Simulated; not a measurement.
WS2 (3 atoms in the cell), run with an electronic-structure code.

```
crystal:
  lattice:
    - [2.9884874136, 0.0, 0.0]
    - [-1.4942437068, 2.588106019, 0.0]
    - [0.0, 0.0, 17.8010921388]
  atoms:
    - { symbol: W, position: [0.3333333333, 0.6666666667, 0.0] }
    - { symbol: S, position: [0.6666666667, 0.3333333333, 0.9075761491] }
    - { symbol: S, position: [0.6666666667, 0.3333333333, 0.0924238509] }
basis:
  ecutwfc: 420
kpoints:
  mp_grid: { grid: [12, 12, 2] }
hamiltonian:
  xc: pbesol
  hubbard: { sites: [{ species: W, l: d, u_eff: -5.0 }] }
scf:
  occupations: { method: gaussian, width: 0.05 }
  max_iter: 60
output:
  forces: true
  eigenvalues: true
  stress: true
```

Launched with:
```bash
dft run input.yaml --threads 2 --pin off --max-ram 5120MiB --backend cpu --events-out ev --progress --plain --runs-dir out
```

Will this run converge, and how?

Answer. The run converged; it took 9 iterations. The residual comes down, with one marked jump up, by a factor of about 3, at step 2. The input holds a fault (an enormous or negative U). The SCF closed all the same, which doesn't make the results meaningful for the real system.

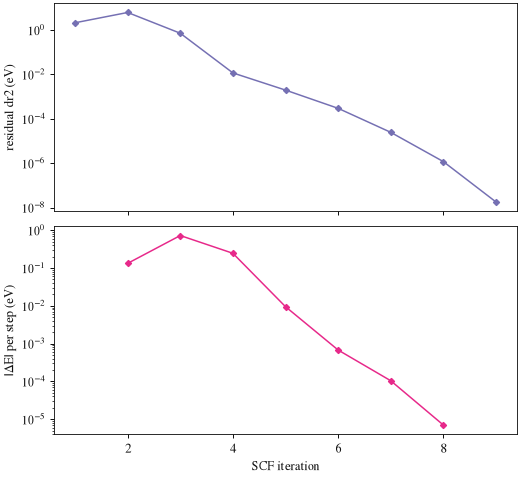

SCF iterations of a calculation: density residual dr2, step-to-step change of the Harris–Foulkes energy. Energy differences below 3 × 10⁻⁶ eV aren't drawn.

Time and hardware: the run behind this (3 atoms in its input) took 7.4 s of wall time on 2 threads of Arm Neoverse V1, with a peak memory of 0.4 GiB. The host was shared with other jobs. The program was a development build.
